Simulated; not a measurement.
# K2Pt: energies, forces and stress near the listed structure

How do energy, forces, pressure and gap of K2Pt change under random distortions, swapped elements, other functionals? Each case is one self-consistent run.

Method: DFT PBEsol, scalar-relativistic, plane waves, PAW.

### Step 1. The starting structure

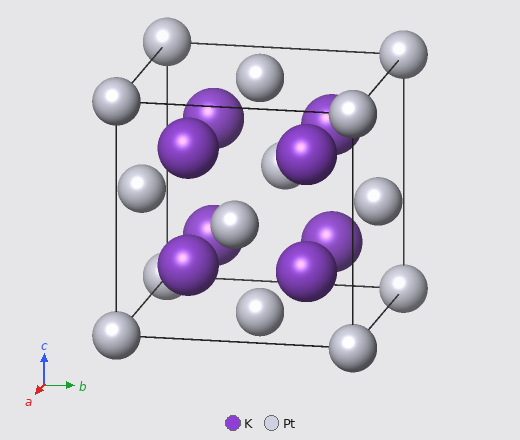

The starting structure, seen slightly off an axis (potassium purple, platinum light grey). Atoms on the faces are drawn again on the opposite ones. The cell drawn here is the conventional one.

Structure file:

```cif
data_structure
_symmetry_space_group_name_H-M 'Fm-3m'
_symmetry_Int_Tables_number 225
_cell_length_a 7.5629
_cell_length_b 7.5629
_cell_length_c 7.5629
_cell_angle_alpha 90.000
_cell_angle_beta 90.000
_cell_angle_gamma 90.000
_cell_volume 432.58
loop_
_atom_site_label
_atom_site_type_symbol
_atom_site_symmetry_multiplicity
_atom_site_Wyckoff_symbol
_atom_site_fract_x
_atom_site_fract_y
_atom_site_fract_z
_atom_site_occupancy
K1 K 8 c 0.25000 0.25000 0.75000 1
Pt1 Pt 4 a 0.00000 0.00000 0.00000 1
```

The structure comes from the Materials Project (structure only).

### Step 2. One element swapped, cell strained: Pt → Pd, first probe

The change: Pd takes all sites of Pt, and lengths are scaled by 1.003 as a first guess of the size; strain xx, yy, zz, yz, xz, xy = -0.7, -0.7, -0.7, +0.0, +0.0, +0.0 %.

The input, input.yaml:

```yaml
crystal:
  lattice:
    - [0.0, 3.7679565769, 3.7679565769]
    - [3.7679565769, 0.0, 3.7679565769]
    - [3.7679565769, 3.7679565769, 0.0]
  atoms:
    - { symbol: K, position: [0.75, 0.75, 0.75] }
    - { symbol: K, position: [0.25, 0.25, 0.25] }
    - { symbol: Pd, position: [0.0, 0.0, 0.0] }
basis:
  ecutwfc: 420
kpoints:
  mp_grid: { grid: [4, 4, 4] }
hamiltonian:
  xc: pbesol
scf:
  occupations: { method: gaussian, width: 0.1 }
output:
  forces: true
  stress: true
  eigenvalues: true
```

Started as:

```bash
> dft run input.yaml --threads 1 --pin off --max-ram 1331MiB --backend cpu --events-out ev --progress --plain --runs-dir out
```

Log (excerpt; [...] marks lines left out):

```text
[...]
SCF converged after 6 iterations
Free energy (F): -9938.104372 eV
[...]
E sigma→0 (E₀):  -9938.104372 eV
Entropy (-TS):   -0.000000 eV (-0.000 meV/atom)
Fermi energy:    5.145634 eV
[...]
--- Forces (eV/Å), atoms counted from 1 ---
  atom   1  K     -0.00000000     0.00000000    -0.00000000
  atom   2  K     -0.00000000     0.00000000    -0.00000000
  atom   3  Pd    -0.00000000     0.00000000     0.00000000
[...]
--- Stress (GPa, compression-positive) ---
        0.716172      -0.000000      -0.000000
       -0.000000       0.716172       0.000000
       -0.000000      -0.000000       0.716172
  P = ⅓ Tr σ = 0.7162 GPa (7.162 kbar)
--- Band table (eV; the first three rows and the last of 8) ---
  k-point 0: bands = ["-77.4053", "-43.2041", "-43.2041", "-43.2041", "-25.4557", "-25.3858", "-9.1289", "-9.1289", "-9.1289", "-8.9001", "-8.9001", "-8.9001", "2.5959", "3.9208", "3.9208", "4.0245", "4.0245", "4.0245", "7.7543", "7.7543", "7.7543", "9.7938"]
[...]
```

It took 2.4 s on 1 thread of an x86-64 CPU, shared host; peak memory 0.34 GiB.

### Step 3. One element swapped, cell strained: Pt → Pd

Changes to input.yaml since step 2:

```diff
@@ -12,3 +12,3 @@
 kpoints:
-  mp_grid: { grid: [4, 4, 4] }
+  mp_grid: { grid: [6, 6, 6] }
 hamiltonian:
@@ -16,3 +16,3 @@
 scf:
-  occupations: { method: gaussian, width: 0.1 }
+  occupations: { method: gaussian, width: 0.02 }
 output:
```

Started as:

```bash
> dft run input.yaml --threads 1 --pin off --max-ram 1331MiB --backend cpu --events-out ev --progress --plain --runs-dir out
```

Log (excerpt; [...] marks lines left out):

```text
Warning: RAYON_NUM_THREADS=1 ignored (pool sized by the plan → 1); use --threads N
[...]
Pseudopotentials: kind: paw
Pseudopotential: K, paw, valence charge 9, recommended cutoff 420 eV (normal), K.paw
Pseudopotential: Pd, paw, valence charge 18, recommended cutoff 420 eV (normal), Pd.paw
Functional definition: PBEsol
[...]
Crystal: 3 atoms, lattice volume = 106.991 Å³
Basis set: ecut = 420 eV, 2085 PW (Γ), exchange–correlation on 72×72×72 points (8 copies of the dense FFT grid, shifted against one another)
Bands: 22, of which v1, the nominal top of the filled ones, is band 18 counted from 1 (17 counted from 0)
Symmetry: 48 space group operations
Space group: Fm-3m (ITA 225), of the structure as read, at distance tolerance 4.7e-5 Å
k-points: 16 of 216
[...]
SCF iter   1: F=—  HF=-9938.107917 eV  |F-HF|=—  |Δ(HF+E_count)|=         —  Δρ=2.53e-3  dr2=6.27e-3  ethr=1.77e-3  ⟨swp⟩=6.2  Hψ=1679  notcnv=0
[...]
SCF iter   7: F=-9938.107935 eV  HF=-9938.107935 eV  |F-HF|=2.55e-8  |Δ(HF+E_count)|=   3.14e-7  Δρ=4.21e-6  dr2=3.09e-8  ethr=2.78e-10  ⟨swp⟩=3.0  Hψ=1416  notcnv=0
[...]
SCF converged after 7 iterations
Free energy (F): -9938.107935 eV
[...]
E sigma→0 (E₀):  -9938.107935 eV
Fermi energy:    5.138999 eV
[...]
--- Forces (eV/Å), atoms counted from 1 ---
  atom   1  K     -0.00000000    -0.00000000     0.00000000
  atom   2  K     -0.00000000     0.00000000     0.00000000
  atom   3  Pd    -0.00000000    -0.00000000    -0.00000000
[...]
--- Stress (GPa, compression-positive) ---
        0.710359      -0.000000       0.000000
        0.000000       0.710359      -0.000000
       -0.000000       0.000000       0.710359
  P = ⅓ Tr σ = 0.7104 GPa (7.104 kbar)
--- Band table (eV; the first three rows and the last of 16) ---
  k-point 0: bands = ["-77.4102", "-43.2089", "-43.2089", "-43.2089", "-25.4553", "-25.3854", "-9.1285", "-9.1285", "-9.1285", "-8.8997", "-8.8997", "-8.8997", "2.5945", "3.9168", "3.9168", "4.0202", "4.0202", "4.0202", "7.7534", "7.7534", "7.7534", "9.7931"]
[...]
```

Run time: 3.9 s. Hardware: 1 thread of an x86-64 CPU, shared host; peak memory 0.37 GiB.

### Step 4. Changed: occupations.method fermi_dirac, occupations.width 0.005

Changes to input.yaml since step 3:

```diff
@@ -16,6 +16,6 @@
 scf:
-  occupations: { method: gaussian, width: 0.02 }
+  occupations: { method: fermi_dirac, width: 0.005 }
 output:
   forces: true
+  eigenvalues: true
   stress: true
-  eigenvalues: true
```

Started as:

```bash
> dft run input.yaml --threads 1 --pin off --max-ram 1331MiB --backend cpu --events-out ev --progress --plain --runs-dir out
```

Log (excerpt; [...] marks lines left out):

```text
Warning: RAYON_NUM_THREADS=1 ignored (pool sized by the plan → 1); use --threads N
[...]
[... 4 set-up lines as earlier in the session ...]
[...]
Crystal: 3 atoms, lattice volume = 106.991 Å³
Basis set: ecut = 420 eV, 2085 PW (Γ), exchange–correlation on 72×72×72 points (8 copies of the dense FFT grid, shifted against one another)
Bands: 22, of which v1, the nominal top of the filled ones, is band 18 counted from 1 (17 counted from 0)
[... 2 set-up lines as earlier in the session ...]
k-points: 16 of 216
[...]
SCF iter   1: F=—  HF=-9938.107917 eV  |F-HF|=—  |Δ(HF+E_count)|=         —  Δρ=2.53e-3  dr2=6.27e-3  ethr=1.77e-3  ⟨swp⟩=6.2  Hψ=1687  notcnv=0
[...]
SCF iter   7: F=-9938.107935 eV  HF=-9938.107935 eV  |F-HF|=2.55e-8  |Δ(HF+E_count)|=   3.14e-7  Δρ=4.21e-6  dr2=3.09e-8  ethr=2.78e-10  ⟨swp⟩=3.0  Hψ=1416  notcnv=0
[...]
SCF converged after 7 iterations
Free energy (F): -9938.107935 eV
[...]
E sigma→0 (E₀):  -9938.107935 eV
Fermi energy:    5.141525 eV
[...]
--- Forces (eV/Å), atoms counted from 1 ---
  atom   1  K      0.00000000    -0.00000000     0.00000000
  atom   2  K      0.00000000    -0.00000000    -0.00000000
  atom   3  Pd    -0.00000000     0.00000000     0.00000000
[...]
--- Stress (GPa, compression-positive) ---
        0.710359      -0.000000      -0.000000
       -0.000000       0.710359       0.000000
       -0.000000       0.000000       0.710359
  P = ⅓ Tr σ = 0.7104 GPa (7.104 kbar)
--- Band table (eV; the first three rows and the last of 16) ---
  k-point 0: bands = ["-77.4102", "-43.2089", "-43.2089", "-43.2089", "-25.4553", "-25.3854", "-9.1285", "-9.1285", "-9.1285", "-8.8997", "-8.8997", "-8.8997", "2.5945", "3.9168", "3.9168", "4.0202", "4.0202", "4.0202", "7.7534", "7.7534", "7.7534", "9.7931"]
[...]
```

Wall time 4.1 s (1 thread of an x86-64 CPU, shared host); peak memory 0.37 GiB.

| run | ending | energy change | pressure (GPa) | gap (eV) | force (eV/Å) | cycles | time |
| --- | --- | --- | --- | --- | --- | --- | --- |
| step 3 | converged | 0 | 0.7 | 0.71 | 0.00 | 7 | 3.9 s |
| variant | converged | 0.0 meV/atom (σ→0) | 0.7 | 0.71 | 0.00 | 7 | 4.1 s |

The changed input (smearing) leaves the energy the same to the digits printed.

### Step 5. Another functional, on a distorted cell: r2SCAN

The change: strain xx, yy, zz, yz, xz, xy = +1.2, +1.2, +1.2, +0.0, +0.0, +0.0 %.

The input, input.yaml:

```yaml
crystal:
  lattice:
    - [0.0, 3.8253281124, 3.8253281124]
    - [3.8253281124, 0.0, 3.8253281124]
    - [3.8253281124, 3.8253281124, 0.0]
  atoms:
    - { symbol: K, position: [0.75, 0.75, 0.75] }
    - { symbol: K, position: [0.25, 0.25, 0.25] }
    - { symbol: Pt, position: [0.0, 0.0, 0.0] }
basis:
  ecutwfc: 500
kpoints:
  mp_grid: { grid: [6, 6, 6] }
hamiltonian:
  xc: r2scan
scf:
  occupations: { method: gaussian, width: 0.02 }
output:
  forces: true
  stress: true
  eigenvalues: true
```

Started as:

```bash
> dft run input.yaml --threads 1 --pin off --max-ram 1331MiB --backend cpu --events-out ev --progress --plain --runs-dir out
```

Log (excerpt; [...] marks lines left out):

```text
Warning: RAYON_NUM_THREADS=1 ignored (pool sized by the plan → 1); use --threads N
[...]
[... 1 set-up line as earlier in the session ...]
Pseudopotential: K, paw, valence charge 9, recommended cutoff 500 eV (meta_gga), K.paw
Pseudopotential: Pt, paw, valence charge 18, recommended cutoff 500 eV (meta_gga), Pt.paw
Functional definition: r2SCAN
[...]
Crystal: 3 atoms, lattice volume = 111.953 Å³
Basis set: ecut = 500 eV, 2741 PW (Γ), exchange–correlation on 160×160×160 points (64 copies of the dense FFT grid, shifted against one another)
Bands: 22, of which v1, the nominal top of the filled ones, is band 18 counted from 1 (17 counted from 0)
[... 1 set-up line as earlier in the session ...]
Space group: Fm-3m (ITA 225), of the structure as read, at distance tolerance 4.8e-5 Å
k-points: 16 of 216
[...]
SCF iter   1: F=—  HF=-15621.852695 eV  |F-HF|=—  |Δ(HF+E_count)|=         —  Δρ=1.19e-2  dr2=3.05e-1  dr2_τ=3.33e-2  ethr=1.77e-3  ⟨swp⟩=6.2  Hψ=1698  notcnv=0
[...]
SCF iter   8: F=-15621.827639 eV  HF=-15621.827639 eV  |F-HF|=6.26e-9  |Δ(HF+E_count)|=   3.56e-9  Δρ=1.64e-6  dr2=7.69e-9  dr2_τ=5.00e-10  ethr=2.30e-10  ⟨swp⟩=2.0  Hψ=1151  notcnv=0
[...]
SCF converged after 8 iterations
Free energy (F): -15621.827639 eV
[...]
E sigma→0 (E₀):  -15621.827639 eV
Fermi energy:    4.997500 eV
[...]
--- Forces (eV/Å), atoms counted from 1 ---
  atom   1  K      0.00000000    -0.00000000     0.00000000
  atom   2  K      0.00000000     0.00000000     0.00000000
  atom   3  Pt    -0.00000000     0.00000000    -0.00000000
[...]
--- Stress (GPa, compression-positive) ---
       -0.632450      -0.000000      -0.000000
       -0.000000      -0.632450       0.000000
        0.000000       0.000000      -0.632450
  P = ⅓ Tr σ = -0.6324 GPa (-6.324 kbar)
--- Band table (eV; the first three rows and the last of 16) ---
  k-point 0: bands = ["-92.7578", "-46.4485", "-46.4485", "-46.4485", "-26.9360", "-26.8809", "-9.7537", "-9.7537", "-9.7537", "-9.5599", "-9.5599", "-9.5599", "2.0154", "4.0703", "4.0703", "4.1871", "4.1871", "4.1871", "7.9826", "7.9826", "7.9826", "9.8007"]
[...]
```

Wall time 11 s (1 thread of an x86-64 CPU, shared host); peak memory 0.65 GiB.

### Step 6. Changing settings: ecutwfc 33.1 Ry

Changes to input.yaml since step 5:

```diff
@@ -10,3 +10,3 @@
 basis:
-  ecutwfc: 500
+  ecutwfc: "33.1 Ry"
 kpoints:
@@ -19,3 +19,3 @@
   forces: true
+  eigenvalues: true
   stress: true
-  eigenvalues: true
```

Started as:

```bash
> dft run input.yaml --threads 1 --pin off --max-ram 1331MiB --backend cpu --events-out ev --progress --plain --runs-dir out
```

Log (excerpt; [...] marks lines left out):

```text
Warning: basis.ecutwfc = 450.3484423711014 eV is below the records' recommended 500 eV, and the density's cutoff is lower with it unless basis.ecutrho_ratio is high enough to keep the records' density cutoff: compare with a run at a higher cutoff
Warning: RAYON_NUM_THREADS=1 ignored (pool sized by the plan → 1); use --threads N
[...]
[... 4 set-up lines as earlier in the session ...]
[...]
Crystal: 3 atoms, lattice volume = 111.953 Å³
Basis set: ecut = 450.3484423711014 eV, 2421 PW (Γ), exchange–correlation on 160×160×160 points (64 copies of the dense FFT grid, shifted against one another)
Bands: 22, of which v1, the nominal top of the filled ones, is band 18 counted from 1 (17 counted from 0)
[... 2 set-up lines as earlier in the session ...]
k-points: 16 of 216
[...]
SCF iter   1: F=—  HF=-15621.850334 eV  |F-HF|=—  |Δ(HF+E_count)|=         —  Δρ=1.19e-2  dr2=3.05e-1  dr2_τ=3.27e-2  ethr=1.77e-3  ⟨swp⟩=6.2  Hψ=1697  notcnv=0
[...]
SCF iter   8: F=-15621.825149 eV  HF=-15621.825149 eV  |F-HF|=5.20e-9  |Δ(HF+E_count)|=   6.05e-9  Δρ=1.55e-6  dr2=6.61e-9  dr2_τ=4.20e-10  ethr=2.61e-10  ⟨swp⟩=2.0  Hψ=1151  notcnv=0
[...]
SCF converged after 8 iterations
Free energy (F): -15621.825149 eV
[...]
E sigma→0 (E₀):  -15621.825149 eV
Fermi energy:    4.997543 eV
[...]
--- Forces (eV/Å), atoms counted from 1 ---
  atom   1  K     -0.00000000    -0.00000000    -0.00000000
  atom   2  K     -0.00000000    -0.00000000     0.00000000
  atom   3  Pt    -0.00000000     0.00000000    -0.00000000
[...]
--- Stress (GPa, compression-positive) ---
       -0.631384      -0.000000      -0.000000
       -0.000000      -0.631384       0.000000
        0.000000       0.000000      -0.631384
  P = ⅓ Tr σ = -0.6314 GPa (-6.314 kbar)
--- Band table (eV; the first three rows and the last of 16) ---
[... band rows left out ...]
[...]
```

Run time: 11 s. Hardware: 1 thread of an x86-64 CPU, shared host; peak memory 0.64 GiB.

| run | ending | energy change | pressure (GPa) | gap (eV) | force (eV/Å) | cycles | time |
| --- | --- | --- | --- | --- | --- | --- | --- |
| step 5 | converged | 0 | -0.6 | 1.50 | 0.00 | 8 | 11 s |
| variant | converged | +0.8 meV/atom | -0.6 | 1.50 | 0.00 | 8 | 11 s |

Changing the cutoff moves the energy by +0.8 meV/atom. The lower cutoff gives the higher energy: the smaller basis describes the state less well. The log warns that the cutoff is under what these potentials recommend, so the shift is basis error.

### Step 7. A random distortion, cell strained

The change: strain xx, yy, zz, yz, xz, xy = +3.5, +3.7, +2.8, +0.1, -0.1, +0.0 %; atoms moved by 0.15 Å root mean square, at most 0.18 Å.

The input, input.yaml:

```yaml
crystal:
  lattice:
    - [-0.0006806634, 3.9230033053, 3.8913902735]
    - [3.9121883207, 0.0036680192, 3.8870415909]
    - [3.9155916376, 3.9220579395, 0.0002647024]
  atoms:
    - { symbol: K, position: [0.7534523674, 0.7530186728, 0.7809681718] }
    - { symbol: K, position: [0.2476358357, 0.2596259037, 0.2152251007] }
    - { symbol: Pt, position: [-0.0010908476, -0.0126445765, 0.0038093721] }
basis:
  ecutwfc: 420
kpoints:
  mp_grid: { grid: [6, 6, 6] }
hamiltonian:
  xc: pbesol
scf:
  occupations: { method: gaussian, width: 0.02 }
output:
  forces: true
  stress: true
  eigenvalues: true
```

Started as:

```bash
> dft run input.yaml --threads 1 --pin off --max-ram 1331MiB --backend cpu --events-out ev --progress --plain --runs-dir out
```

Log (excerpt; [...] marks lines left out):

```text
Warning: RAYON_NUM_THREADS=1 ignored (pool sized by the plan → 1); use --threads N
[...]
[... 2 set-up lines as earlier in the session ...]
Pseudopotential: Pt, paw, valence charge 18, recommended cutoff 420 eV (normal), Pt.paw
[... 1 set-up line as earlier in the session ...]
[...]
Crystal: 3 atoms, lattice volume = 119.368 Å³
Basis set: ecut = 420 eV, 2329 PW (Γ), exchange–correlation on 80×80×80 points (8 copies of the dense FFT grid, shifted against one another)
Bands: 22, of which v1, the nominal top of the filled ones, is band 18 counted from 1 (17 counted from 0)
Symmetry: 1 space group operations
Space group: P1 (ITA 1), of the structure as read, at distance tolerance 4.9e-5 Å
k-points: 112 of 216 (time reversal used)
[...]
SCF iter   1: F=—  HF=-15415.282204 eV  |F-HF|=—  |Δ(HF+E_count)|=         —  Δρ=2.58e-3  dr2=8.54e-3  ethr=1.77e-3  ⟨swp⟩=6.1  Hψ=11852  notcnv=0
[...]
SCF iter   7: F=-15415.282876 eV  HF=-15415.282875 eV  |F-HF|=1.22e-8  |Δ(HF+E_count)|=   2.41e-7  Δρ=3.86e-6  dr2=1.42e-8  ethr=2.78e-10  ⟨swp⟩=5.5  Hψ=9964  notcnv=0
[...]
SCF converged after 7 iterations
Free energy (F): -15415.282876 eV
[...]
E sigma→0 (E₀):  -15415.282876 eV
Fermi energy:    4.479653 eV
[...]
--- Forces (eV/Å), atoms counted from 1 ---
  atom   1  K     -0.20791851    -0.21496771    -0.07798134
  atom   2  K      0.12319946     0.20525641    -0.02441511
  atom   3  Pt     0.08473604     0.00974494     0.10244316
[...]
--- Stress (GPa, compression-positive) ---
       -1.543412      -0.021450       0.143485
       -0.021450      -1.529176       0.089014
        0.143485       0.089014      -1.512592
  P = ⅓ Tr σ = -1.5284 GPa (-15.284 kbar)
--- Band table (eV; the first three rows and the last of 112) ---
  k-point 0: bands = ["-91.3314", "-45.5844", "-45.5682", "-45.5519", "-26.0056", "-25.9530", "-9.6687", "-9.6493", "-9.6300", "-9.4872", "-9.4653", "-9.4587", "1.6450", "3.6996", "3.7067", "3.7843", "3.7875", "3.7916", "7.2505", "7.2811", "7.3431", "8.8458"]
[...]
```

Wall time 35 s (1 thread of an x86-64 CPU, shared host); peak memory 0.52 GiB.

### Step 8. A random distortion, cell strained

The change: strain xx, yy, zz, yz, xz, xy = +4.7, +4.0, +3.9, +0.5, -0.1, -0.5 %; atoms moved by 0.03 Å root mean square, at most 0.03 Å.

The input, input.yaml:

```yaml
crystal:
  lattice:
    - [-0.0214787106, 3.9516667959, 3.9449736062]
    - [3.9561667371, -0.0009831804, 3.924478076]
    - [3.9411165138, 3.9161210424, 0.0140670429]
  atoms:
    - { symbol: K, position: [0.756055857, 0.7509943241, 0.7495715944] }
    - { symbol: K, position: [0.2475155119, 0.2450085458, 0.2506333527] }
    - { symbol: Pt, position: [-0.0035713689, 0.0039971301, -0.0002049471] }
basis:
  ecutwfc: 420
kpoints:
  mp_grid: { grid: [6, 6, 6] }
hamiltonian:
  xc: pbesol
scf:
  occupations: { method: gaussian, width: 0.02 }
output:
  forces: true
  stress: true
  eigenvalues: true
```

Started as:

```bash
> dft run input.yaml --threads 1 --pin off --max-ram 1331MiB --backend cpu --events-out ev --progress --plain --runs-dir out
```

Log (excerpt; [...] marks lines left out):

```text
Warning: RAYON_NUM_THREADS=1 ignored (pool sized by the plan → 1); use --threads N
[...]
[... 4 set-up lines as earlier in the session ...]
[...]
Crystal: 3 atoms, lattice volume = 122.364 Å³
Basis set: ecut = 420 eV, 2415 PW (Γ), exchange–correlation on 80×80×80 points (8 copies of the dense FFT grid, shifted against one another)
Bands: 22, of which v1, the nominal top of the filled ones, is band 18 counted from 1 (17 counted from 0)
[... 1 set-up line as earlier in the session ...]
Space group: P1 (ITA 1), of the structure as read, at distance tolerance 5.0e-5 Å
k-points: 112 of 216 (time reversal used)
[...]
SCF iter   1: F=—  HF=-15415.299894 eV  |F-HF|=—  |Δ(HF+E_count)|=         —  Δρ=2.47e-3  dr2=7.44e-3  ethr=1.77e-3  ⟨swp⟩=6.1  Hψ=11772  notcnv=0
[...]
SCF iter   7: F=-15415.301068 eV  HF=-15415.301068 eV  |F-HF|=2.15e-9  |Δ(HF+E_count)|=   5.61e-8  Δρ=3.13e-6  dr2=1.95e-8  ethr=2.78e-10  ⟨swp⟩=5.0  Hψ=9214  notcnv=0
[...]
SCF converged after 7 iterations
Free energy (F): -15415.301068 eV
[...]
E sigma→0 (E₀):  -15415.301068 eV
Fermi energy:    4.285975 eV
[...]
--- Forces (eV/Å), atoms counted from 1 ---
  atom   1  K     -0.00318752    -0.02982672    -0.03901453
  atom   2  K      0.02194076     0.01142282     0.04234165
  atom   3  Pt    -0.01896058     0.01855741    -0.00336965
[...]
--- Stress (GPa, compression-positive) ---
       -1.971534       0.047184       0.008894
        0.047184      -1.844844      -0.033618
        0.008894      -0.033618      -1.806654
  P = ⅓ Tr σ = -1.8743 GPa (-18.743 kbar)
--- Band table (eV; the first three rows and the last of 112) ---
  k-point 0: bands = ["-91.4834", "-45.7227", "-45.7174", "-45.7167", "-26.2011", "-26.1605", "-9.8389", "-9.8353", "-9.8232", "-9.6805", "-9.6778", "-9.6756", "1.4996", "3.5636", "3.5734", "3.6312", "3.6332", "3.6340", "7.0611", "7.0947", "7.1331", "8.6389"]
[...]
```

Run time: 36 s. Hardware: 1 thread of an x86-64 CPU, shared host; peak memory 0.53 GiB.

### Step 9. Results

```
step                                             case  energy (meV/atom)  pressure (GPa)  largest force (eV/Å)  gap on the mesh (eV)
   3      one element swapped, cell strained: Pt → Pd                n/a             0.7                  0.00                  0.71
   5  another functional, on a distorted cell: r2SCAN                n/a            -0.6                  0.00                  1.50
   7               a random distortion, cell strained               +0.0            -1.5                  0.31                  1.16
   8               a random distortion, cell strained               -6.1            -1.9                  0.05                  1.12
```

Energies are counted from step 7, with the smearing taken to zero. Other atoms or functionals have another zero of energy (n/a). 

Among the distorted cells of the listed formula and level the largest force, 0.31 eV/Å, acts on K1 in step 7. Among the distorted cells of the listed formula and level the gap runs from 1.12 eV to 1.16 eV. These runs have no spin-orbit coupling; with Pt it would split and shift bands.

The gaps are Kohn-Sham values of a semilocal functional, not quasiparticle or optical gaps. Such gaps usually fall short of the measured ones.
